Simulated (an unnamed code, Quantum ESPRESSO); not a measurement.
## K2Te (Fm-3m): from Born charge to LO-TO splitting

Aim: work out the LO frequency and the static dielectric constant of K2Te (Fm-3m) from one linear-response run, then check them.

Program: Quantum ESPRESSO 8.0 development, patched. Level of theory: DFT LDA, scalar-relativistic, plane waves, PseudoDojo norm-conserving pseudopotentials. Results are calculated unless marked as measured.

The database entry behind the starting cell differs from later determinations by our own check (0.1 to 0.3 % short, probably kX units), so it need not match the best structure at ambient conditions.

**1. The relaxed structure**

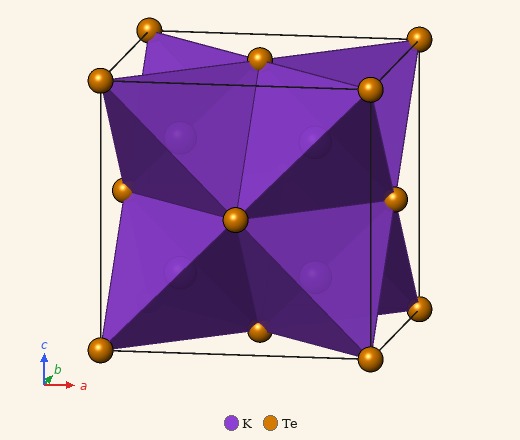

The starting structure, seen slightly off an axis (potassium purple, tellurium orange). This picture shows the conventional cell, with its axes. Some periodic images of atoms are drawn too.

As a file:

```
K Te
1.0
    -3.96143    0.00000    3.96143
     0.00000    3.96143    3.96143
    -3.96143    3.96143    0.00000
K Te
2 1
Direct
  0.75000 0.75000 0.75000
  0.25000 0.25000 0.25000
  0.00000 0.00000 0.00000
```

This is the cell after its relaxation at this level of theory, not the database cell from which that began.

**2. What the response run gave**

A linear-response run on the relaxed cell, with the response to an electric field; only its zone-centre results are used. Cutoff 82 Ry, k mesh 6×6×6.

Output:

```text
[banners, grids, parts of the stress and lines that vanish by symmetry left out]
Program PHONON v.8.0dev
     Dynamical matrices for q-points given in input
     (   1q-points):
[...]
Exchange-correlation= PW
                           (   1   4   0   0   0   0   0)
[...]
kinetic-energy cut-off    =      82.0000  Ry
     charge density cut-off    =     328.0000  Ry
     convergence threshold     =      1.0E-18
[...]
Exchange-correlation= PW
                           (   1   4   0   0   0   0   0)
[...]
q = (   0.0000000   0.0000000   0.0000000 )
     49 Sym.Ops. (with q -> -q+G )
     G cutoff = 1862.4148  (  84283 G-vectors)     FFT grid: ( 64, 64, 64)
     number of k points=    16
[...]
Mode symmetry, O_h (m-3m)  point group:
[...]
Dielectric constant
[...]
End of electric fields calculation
          Dielectric constant in cartesian axis
          (       3.614794817      -0.000000000      -0.000000000 )
          (      -0.000000000       3.614794817       0.000000000 )
          (      -0.000000000       0.000000000       3.614794817 )
          Effective charges (d Force / dE) in cartesian axis without acoustic sum rule applied (asr)
           atom    1  K     Mean Z*:        0.92880
      Ex  (        0.92880        0.00000        0.00000 )
      Ey  (        0.00000        0.92880        0.00000 )
      Ez  (        0.00000       -0.00000        0.92880 )
           atom    2  K     Mean Z*:        0.92880
      Ex  (        0.92880        0.00000        0.00000 )
      Ey  (        0.00000        0.92880       -0.00000 )
      Ez  (        0.00000       -0.00000        0.92880 )
           atom    3  Te    Mean Z*:       -1.85878
      Ex  (       -1.85878        0.00000        0.00000 )
      Ey  (        0.00000       -1.85878        0.00000 )
      Ez  (        0.00000       -0.00000       -1.85878 )
          Effective charges Sum: Mean:       -0.00119
[...]
Effective charges (d Force / dE) in cartesian axis with asr applied:
           atom    1  K     Mean Z*:        0.92919
[...]
atom    2  K     Mean Z*:        0.92919
[...]
atom    3  Te    Mean Z*:       -1.85838
[...]
Dielectric constant from finite-differences
          (       3.614901606      -0.000000000       0.000000000 )
          (       0.000000000       3.614901606      -0.000000000 )
          (       0.000000000      -0.000000000       3.614901606 )
[...]
(      -0.000000000       0.000000000      -0.000000000 )
          (      -0.000000000       0.000000000      -0.000000000 )
[...]
(       0.000000000      -0.000000000       0.000000000 )
          (       0.000000000       0.000000000      -0.000000000 )
          (       0.000000000       0.000000000       0.000000000 )
          (       0.000000000       0.000000000       0.000000000 )
          (      -0.000000000      -0.000000000      -0.000000000 )
[...]
Representation #   1 modes #   1   2   3
[...]
End of self-consistent calculation
     Convergence has been achieved
     Representation #   2 modes #   4   5   6
[...]
End of self-consistent calculation
     Convergence has been achieved
     Representation #   3 modes #   7   8   9
[...]
End of self-consistent calculation
     Convergence has been achieved
[...]
Dielectric constant in cartesian axis
          (       3.614794817      -0.000000000      -0.000000000 )
          (      -0.000000000       3.614794817       0.000000000 )
          (      -0.000000000       0.000000000       3.614794817 )
          Effective charges (d Force / dE) in cartesian axis without acoustic sum rule applied (asr)
           atom    1  K     Mean Z*:        0.92880
      Ex  (        0.92880        0.00000        0.00000 )
      Ey  (        0.00000        0.92880        0.00000 )
      Ez  (        0.00000       -0.00000        0.92880 )
           atom    2  K     Mean Z*:        0.92880
      Ex  (        0.92880        0.00000        0.00000 )
      Ey  (        0.00000        0.92880       -0.00000 )
      Ez  (        0.00000       -0.00000        0.92880 )
           atom    3  Te    Mean Z*:       -1.85878
      Ex  (       -1.85878        0.00000        0.00000 )
      Ey  (        0.00000       -1.85878        0.00000 )
      Ez  (        0.00000       -0.00000       -1.85878 )
          Effective charges Sum: Mean:       -0.00119
[...]
Effective charges (d Force / dE) in cartesian axis with asr applied:
           atom    1  K     Mean Z*:        0.92919
[...]
atom    2  K     Mean Z*:        0.92919
[...]
atom    3  Te    Mean Z*:       -1.85838
[...]
q = (    0.000000000   0.000000000   0.000000000 )
[...]
freq (    1) =       0.082655 [THz] =       2.757072 [cm-1]
     freq (    2) =       0.082655 [THz] =       2.757072 [cm-1]
     freq (    3) =       0.082655 [THz] =       2.757072 [cm-1]
     freq (    4) =       3.441537 [THz] =     114.797307 [cm-1]
     freq (    5) =       3.441537 [THz] =     114.797307 [cm-1]
     freq (    6) =       3.441537 [THz] =     114.797307 [cm-1]
     freq (    7) =       3.525646 [THz] =     117.602906 [cm-1]
     freq (    8) =       3.525646 [THz] =     117.602906 [cm-1]
     freq (    9) =       3.525646 [THz] =     117.602906 [cm-1]
[...]
Mode symmetry, O_h (m-3m)  point group:
     freq (   1-   3) =          2.8  [cm-1]   --> T_1u G_15  G_4- I
     freq (   4-   6) =        114.8  [cm-1]   --> T_1u G_15  G_4- I
     freq (   7-   9) =        117.6  [cm-1]   --> T_2g G_25' G_5+ R

   JOB DONE.
```

```
                       quantity    value
             cell volume Ω (Å³)  124.333
                  mass of K (u)   39.098
                 mass of Te (u)  127.600
      Born charge of K, raw (e)    0.929
     Born charge of Te, raw (e)   -1.859
                             ε∞    3.615
ω(TO) after the sum rule (cm⁻¹)    114.8
```

**3. The calculation**

The charges must sum to zero over the cell; taking off their mean, 0.000 e, leaves Z* = -1.858 e on Te. In the polar mode Te moves against the two K, so the reduced mass is μ = 127.60 × 78.20 / 205.80 = 48.484 u.

A longitudinal wave builds up a field that adds to the restoring force: ω(LO)² = ω(TO)² + 4π Z*² / (μ Ω ε∞), in Hartree atomic units. With μ = 88381 electron masses and Ω = 839.04 bohr³ the second term is 1.6190e-07 Ha², or 7799 cm⁻² (1 Ha = 219474.6 cm⁻¹).

So ω(LO) = √(13174 + 7799) = 144.8 cm⁻¹, and by the Lyddane-Sachs-Teller relation ε₀ = ε∞ (ω(LO)/ω(TO))² = 5.75.

**4. Check against the program**

The analysis program adds the same non-analytic term to the full matrix, here for q along (1 0 0).

Output:

```text
[banners, grids, parts of the stress and lines that vanish by symmetry left out]
[banner, memory and clock lines left out]
Program DYNMAT v.8.0dev

     Reading Dynamical Matrix from file g.dyn
     ...Force constants read
     ...epsilon and Z* read
     ...Raman cross sections read

     Polarizability (A^3 units)
     multiply by 0.534303 for Clausius-Mossotti correction (not under assume_isolated = 'mt')
        25.871083   -0.000000   -0.000000
        -0.000000   25.871083    0.000000
        -0.000000    0.000000   25.871083

     IR activities are in (D/A)^2/amu units
     Raman activities are in A^4/amu units
     multiply Raman by 0.081498 for Clausius-Mossotti correction (not under assume_isolated = 'mt')

# mode   [cm-1]    [THz]      IR          Raman   depol.fact
    1     -0.00   -0.0000    0.0000         0.0000    0.2333
    2     -0.00   -0.0000    0.0000         0.0000    0.3106
[...]
8    117.60    3.5257    0.0000         0.0056    0.7500
    9    144.82    4.3416    1.6434         0.0000    0.1961

[end of the log left out, with the tail of the file of modes that dynmat.x writes under the same name]
```

ε₀ comes from the program's run without a direction of q.

```csv
quantity,by hand,program
ω(LO) (cm⁻¹),144.8,144.8
ε₀,5.75,5.75
```

**5. Results**

| Property | Result |
| --- | --- |
| TO mode | 114.8 cm⁻¹ |
| LO mode | 144.8 cm⁻¹ |
| static dielectric constant | 5.755 |

**Reading.** The LO mode of K2Te (Fm-3m) lies at 145 cm⁻¹, 30 cm⁻¹ above the TO mode; the formula meets the program within 0.1 cm⁻¹, as it must for a cubic crystal with one polar mode. ω(LO)² − ω(TO)² goes with Z*²/ε∞: an error of 5 % in ε∞ would move the LO mode by 1.3 cm⁻¹, and semilocal functionals tend to overestimate ε∞. These are harmonic values at zero temperature, at the volume of this functional, for the structure held cubic; stability elsewhere in the zone is no part of this calculation.

Measured cost of this study's runs, whether or not they are used above (LDA, K2Te, 3 atoms, k-mesh 6×6×6, cutoff 82 Ry), on shared hosts:

| program | run | hardware | runs | wall time |
| --- | --- | --- | --- | --- |
| Quantum ESPRESSO's pw.x | SCF | 4 MPI ranks of Arm Neoverse V1 | 1 | 23 s |
| Quantum ESPRESSO's ph.x | phonons by linear response | 4 MPI ranks of Arm Neoverse V1 | 1 | 27 min |
| Quantum ESPRESSO's dynmat.x | zone-centre modes, IR and Raman | 1 thread of Arm Neoverse V1 | 2 | 0.45 to 0.46 s each |

Each time is that of one step. Some steps read the files of earlier runs, which need not all be listed here.

[Host names and launcher messages were left out of these logs when they were recorded.]

[Logs are printed without paths, hosts, clocks, repeated set-up lines and the standing remarks that a program may print on its own settings, such as how far it seeks lower states.]

[Hosts, paths, dates, database ids (printed as entryN), source tags and the programs' standing remarks are cut or masked in the printed files.]
